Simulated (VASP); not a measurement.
# La2O3: X-ray absorption with a core hole

Aim: an X-ray absorption edge of La2O3 by the supercell core-hole method. The cell has space group P-3m1, a computed entry that need not be the common form of this compound. The start is a computed cell from the Materials Project.

Method: PBE; plane waves and PAW (O, La, O), in the first sound run; inputs show where later runs differ, in VASP 6.6.1.

## Step 1: Starting point

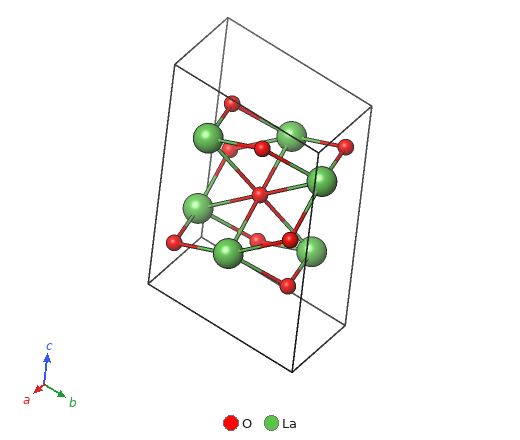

Start, viewed slightly off an axis; oxygen red, lanthanum green.

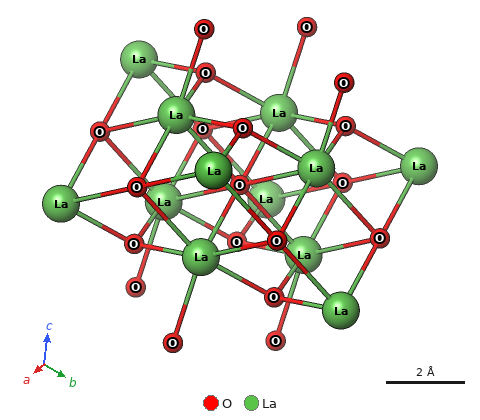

The atoms within 5 Å of the centre.

As a file:

```xyz
15
Lattice="-5.8962 3.4042 0.0000 -5.8962 -3.4042 0.0000 3.9308 0.0000 6.1120" Properties=species:S:1:pos:R:3 pbc="T T T"
O    -7.8616    0.0000    0.0000
La   -1.9654   -1.1347    1.5050
La   -3.9308    2.2694    1.5050
La   -5.8962   -1.1347    1.5050
La   -5.8962    1.1347    4.6070
La   -1.9654    1.1347    4.6070
La   -3.9308   -2.2694    4.6070
O    -3.9308    0.0000    0.0000
O     0.0000    0.0000    0.0000
O    -1.9654   -1.1347    3.9477
O    -3.9308    2.2694    3.9477
O    -5.8962   -1.1347    3.9477
O    -5.8962    1.1347    2.1643
O    -1.9654    1.1347    2.1643
O    -3.9308   -2.2694    2.1643
```

## Step 2: Supercell without a hole

The cell without a hole gives, with ICORELEVEL = 1, the Kohn-Sham core levels of the initial state. It is a supercell, which puts a hole 6.8 Å from its nearest image.

Input file INCAR:

```
SYSTEM = La2O3
PREC = Accurate
ENCUT = 400
EDIFF = 1E-05
NELM = 100
ISMEAR = 0
SIGMA = 0.05
LREAL = .FALSE.
ALGO = Normal
GGA = PE
NBANDS = 75
LASPH = .TRUE.
LWAVE = .FALSE.
LCHARG = .FALSE.
KPAR = 2
NCORE = 4
ICORELEVEL = 1
```

Input file POSCAR:

```
La2O3
1.0
   -5.8961668170      3.4041534990      0.0000000000
   -5.8961668170     -3.4041534990      0.0000000000
    3.9307778780      0.0000000000      6.1119535200
O La O
1 6 8
Direct
    0.6666666667      0.6666666667      0.0000000000
    0.0820785600      0.4154118933      0.2462356800
    0.7487452267      0.0820785600      0.2462356800
    0.4154118934      0.7487452267      0.2462356800
    0.9179214400      0.5845881067      0.7537643200
    0.5845881066      0.2512547733      0.7537643200
    0.2512547733      0.9179214400      0.7537643200
    0.3333333333      0.3333333333      0.0000000000
    0.0000000000      0.0000000000      0.0000000000
    0.2152968834      0.5486302167      0.6458906500
    0.8819635500      0.2152968833      0.6458906500
    0.5486302167      0.8819635500      0.6458906500
    0.7847031166      0.4513697833      0.3541093500
    0.4513697833      0.1180364500      0.3541093500
    0.1180364500      0.7847031167      0.3541093500
```

Input file KPOINTS:

```
Automatic mesh
0
Gamma
3 3 3
0 0 0
```

Potentials, in the order of the species: O, La and O (PBE family, release 64).

The run is started by

```sh
> mpirun -np 8 vasp_std
```

What it wrote:

```text
[banner, memory and clock lines left out]
running    8 mpi-ranks, on    1 nodes
 distrk:  each k-point on    4 cores,    2 groups
 distr:  one band on    4 cores,    1 groups

 POSCAR found type information on POSCAR O LaO
 POSCAR found :  3 types and      15 ions
 LDA part: xc-table for (Slater+PW92), standard interpolation
 POSCAR, INCAR and KPOINTS ok, starting setup
 FFT: planning ... GRIDC
 FFT: planning ... GRID_SOFT
 FFT: planning ... GRID
 WAVECAR not read
 entering main loop
       N       E                     dE             d eps       ncg     rms          rms(c)
DAV:   1     0.170360989881E+04    0.17036E+04   -0.35686E+04   908   0.198E+03
DAV:   2     0.574378083689E+03   -0.11292E+04   -0.10703E+04  1148   0.440E+02
DAV:   3     0.416873962249E+02   -0.53269E+03   -0.51663E+03  1524   0.279E+02
DAV:   4    -0.125508626606E+03   -0.16720E+03   -0.15991E+03  1646   0.175E+02
DAV:   5    -0.141141712965E+03   -0.15633E+02   -0.15589E+02  1792   0.676E+01    0.251E+01
DAV:   6    -0.124930820606E+03    0.16211E+02   -0.13654E+02  1544   0.466E+01    0.122E+01
DAV:   7    -0.125533121311E+03   -0.60230E+00   -0.16954E+01  1800   0.264E+01    0.600E+00
DAV:   8    -0.125613993331E+03   -0.80872E-01   -0.26898E+00  1784   0.101E+01    0.184E+00
DAV:   9    -0.125592628721E+03    0.21365E-01   -0.64799E-01  1792   0.407E+00    0.515E-01
DAV:  10    -0.125606208004E+03   -0.13579E-01   -0.91697E-02  1800   0.181E+00    0.336E-01
DAV:  11    -0.125613405389E+03   -0.71974E-02   -0.45905E-02  1592   0.103E+00    0.278E-01
DAV:  12    -0.125612180621E+03    0.12248E-02   -0.17983E-02  1768   0.742E-01    0.737E-02
DAV:  13    -0.125612504400E+03   -0.32378E-03   -0.55085E-03  1720   0.358E-01    0.929E-02
DAV:  14    -0.125612366698E+03    0.13770E-03   -0.15259E-03  1728   0.215E-01    0.281E-02
DAV:  15    -0.125612418857E+03   -0.52159E-04   -0.60367E-04  1648   0.123E-01    0.305E-02
DAV:  16    -0.125612408865E+03    0.99917E-05   -0.71641E-05  1120   0.573E-02
   1 F= -.12561241E+03 E0= -.12561241E+03  d E =-.119266E-10
```

It took 11 s on 8 MPI ranks of Intel Xeon 6975P-C (Granite Rapids), shared host; peak memory 1.6 GiB.

The logs omit lines about the potential files and the build; timing stands in the text.

From OUTCAR (step 2):

```text
ion  position               nearest neighbor table
   1  0.667  0.667  0.000-   5 2.72   3 2.72   4 2.72   2 2.72   7 2.72   6 2.72
   2  0.082  0.415  0.246-  14 2.36  15 2.36  13 2.36  10 2.44   8 2.72   9 2.72   1 2.72
   3  0.749  0.082  0.246-  13 2.36  15 2.36  14 2.36  11 2.44   1 2.72   9 2.72   8 2.72
   4  0.415  0.749  0.246-  14 2.36  13 2.36  15 2.36  12 2.44   1 2.72   9 2.72   8 2.72
   5  0.918  0.585  0.754-  12 2.36  11 2.36  10 2.36  13 2.44   1 2.72   9 2.72   8 2.72
   6  0.585  0.251  0.754-  12 2.36  10 2.36  11 2.36  14 2.44   8 2.72   9 2.72   1 2.72
   7  0.251  0.918  0.754-  10 2.36  11 2.36  12 2.36  15 2.44   8 2.72   9 2.72   1 2.72
   8  0.333  0.333  0.000-   2 2.72   7 2.72   6 2.72   5 2.72   3 2.72   4 2.72
   9  0.000  0.000  0.000-   3 2.72   7 2.72   5 2.72   2 2.72   6 2.72   4 2.72
  10  0.215  0.549  0.646-   7 2.36   6 2.36   5 2.36   2 2.44
  11  0.882  0.215  0.646-   7 2.36   5 2.36   6 2.36   3 2.44
  12  0.549  0.882  0.646-   6 2.36   5 2.36   7 2.36   4 2.44
  13  0.785  0.451  0.354-   3 2.36   4 2.36   2 2.36   5 2.44
  14  0.451  0.118  0.354-   4 2.36   2 2.36   3 2.36   6 2.44
  15  0.118  0.785  0.354-   3 2.36   2 2.36   4 2.36   7 2.44

  LATTYP: Found a trigonal (rhomboedric) cell.
 ALAT       =     7.2668418558
 COS(alpha) =     0.5611088258

 Subroutine GETGRP returns: Found  6 space group operations
 (whereof  3 operations were pure point group operations)

The static configuration has the point symmetry C_3 .
 The point group associated with its full space group is S_6 .

 Found      6 irreducible k-points:

   k-points           NKPTS =      6   k-points in BZ     NKDIM =      6   number of bands    NBANDS=     75

   dimension x,y,z NGX =    48 NGY =   48 NGZ =   48
   dimension x,y,z NGXF=    96 NGYF=   96 NGZF=   96

   ENCUT  =  400.0 eV  29.40 Ry    5.42 a.u.  11.10 11.10 11.85*2*pi/ulx,y,z

   NELECT =     120.0000    total number of electrons

 k-points in reciprocal lattice and weights: Automatic mesh
   0.00000000  0.00000000  0.00000000       0.037
   0.33333333 -0.00000000  0.00000000       0.222
   0.33333333  0.33333333  0.00000000       0.222
  -0.33333333  0.33333333  0.00000000       0.222
   0.00000000  0.00000000  0.33333333       0.074
   0.33333333 -0.00000000  0.33333333       0.222

 the core state eigenenergies are
   1-  1s   -497.5111
   2-  1s -38725.0540  2s  -6150.4970  2p  -5509.9867  3s  -1302.7269  3p  -1098.3074
       3d   -804.8996  4s   -250.2438  4p   -183.8196  4d    -87.7779
   3-  1s -38725.0540  2s  -6150.4970  2p  -5509.9867  3s  -1302.7269  3p  -1098.3074
       3d   -804.8996  4s   -250.2438  4p   -183.8196  4d    -87.7779
   4-  1s -38725.0540  2s  -6150.4970  2p  -5509.9867  3s  -1302.7269  3p  -1098.3074
       3d   -804.8996  4s   -250.2438  4p   -183.8196  4d    -87.7779
   5-  1s -38725.0540  2s  -6150.4970  2p  -5509.9867  3s  -1302.7269  3p  -1098.3074
       3d   -804.8996  4s   -250.2438  4p   -183.8196  4d    -87.7779
   6-  1s -38725.0540  2s  -6150.4970  2p  -5509.9867  3s  -1302.7269  3p  -1098.3074
       3d   -804.8996  4s   -250.2438  4p   -183.8196  4d    -87.7779
   7-  1s -38725.0540  2s  -6150.4970  2p  -5509.9867  3s  -1302.7269  3p  -1098.3074
       3d   -804.8996  4s   -250.2438  4p   -183.8196  4d    -87.7779
   8-  1s   -497.5114
   9-  1s   -497.5114
  10-  1s   -497.6698
  11-  1s   -497.6698
  12-  1s   -497.6698
  13-  1s   -497.6698
  14-  1s   -497.6698
  15-  1s   -497.6698

 E-fermi :   6.1677

 k-point     1 :       0.0000    0.0000    0.0000
  band No.  band energies     occupation
    ...
     56       5.6052      2.00000
     57       5.6052      2.00000
     58       5.7851      2.00000
     59       5.7851      2.00000
     60       5.8619      2.00000
     61      10.1119      0.00000
     62      10.1119      0.00000
     63      10.2965      0.00000
     64      10.5775      0.00000
     65      10.5775      0.00000
    ...

 k-point     2 :       0.3333   -0.0000    0.0000
  band No.  band energies     occupation
    ...
     56       5.6399      2.00000
     57       5.7255      2.00000
     58       5.7360      2.00000
     59       5.7914      2.00000
     60       5.9356      2.00000
     61      10.1727      0.00000
     62      10.3321      0.00000
     63      10.3988      0.00000
     64      10.5563      0.00000
     65      10.6256      0.00000
    ...

 k-point     3 :       0.3333    0.3333    0.0000
  band No.  band energies     occupation
    ...
     56       5.6283      2.00000
     57       5.6494      2.00000
     58       5.6949      2.00000
     59       5.7689      2.00000
     60       5.9421      2.00000
     61       9.9277      0.00000
     62      10.3350      0.00000
     63      10.4768      0.00000
     64      10.6553      0.00000
     65      10.6808      0.00000
    ...

  Total       -3.2508176     -3.2508176     -2.6924888      0.0000002      0.0000000      0.0000000
  in kB      -21.2282526    -21.2282526    -17.5822945      0.0000011      0.0000000      0.0000000
  external PRESSURE =     -20.0129332 kB  Pullay stress =       0.0000000 kB

  energy-cutoff  :      400.00
  volume of cell :      245.35
      direct lattice vectors                 reciprocal lattice vectors
    -5.896166817  3.404153499  0.000000000    -0.084800857  0.146879393  0.054537937
    -5.896166817 -3.404153499  0.000000000    -0.084800857 -0.146879393  0.054537937
     3.930777878  0.000000000  6.111953520     0.000000000  0.000000000  0.163613810

 POSITION                                       TOTAL-FORCE (eV/Angst)
 -----------------------------------------------------------------------------------
     -7.86156      0.00000      0.00000         0.000000      0.000000     -0.000000
     -1.96539     -1.13472      1.50498         0.000039      0.000035      0.004049
     -3.93078      2.26944      1.50498        -0.000050      0.000016      0.004049
     -5.89617     -1.13472      1.50498         0.000011     -0.000051      0.004049
     -5.89617      1.13472      4.60697        -0.000011      0.000051     -0.004049
     -1.96539      1.13472      4.60697         0.000050     -0.000016     -0.004049
     -3.93078     -2.26944      4.60697        -0.000039     -0.000035     -0.004049
     -3.93078      0.00000      0.00000         0.000000      0.000000     -0.000018
      0.00000      0.00000      0.00000         0.000000      0.000000      0.000018
     -1.96539     -1.13472      3.94765         0.000010     -0.000020     -0.000960
     -3.93078      2.26944      3.94765         0.000012      0.000019     -0.000960
     -5.89617     -1.13472      3.94765        -0.000022      0.000001     -0.000960
     -5.89617      1.13472      2.16430         0.000022     -0.000001      0.000960
     -1.96539      1.13472      2.16430        -0.000012     -0.000019      0.000960
     -3.93078     -2.26944      2.16430        -0.000010      0.000020      0.000960
 -----------------------------------------------------------------------------------
    total drift:                               -0.000003      0.000000      0.000003

  FREE ENERGIE OF THE ION-ELECTRON SYSTEM (eV)
  ---------------------------------------------------
  free  energy   TOTEN  =      -125.6124088653 eV

  energy  without entropy=     -125.6124088653  energy(sigma->0) =     -125.61240887

[... 3 further parts left out ...]
```

These are scalar-relativistic Kohn-Sham levels of the ground state, with no core hole, so they are not binding energies.

This step gave:

* free energy (TOTEN): -125.6124 eV
* Fermi energy: 6.168 eV
* pressure: -2.001 GPa

The two shallowest core shells, for the first atom of each element alone. Core levels, by row:

```csv
atom,shell,level below the valence-band top (eV)
O1,1s,503.5
La2,4p,189.8
La2,4d,93.72
O10,1s,503.6
```

[end of part 1 of 3]

[Lines on the potential files, build, host, timing and source positions are cut from VASP's logs without a mark.]

[Logs are printed without paths, hosts, clocks, repeated set-up lines and the standing remarks that a program may print on its own settings, such as how far it seeks lower states.]

[Hosts, paths, dates, database ids (printed as entryN), source tags and the programs' standing remarks are cut or masked in the printed files.]
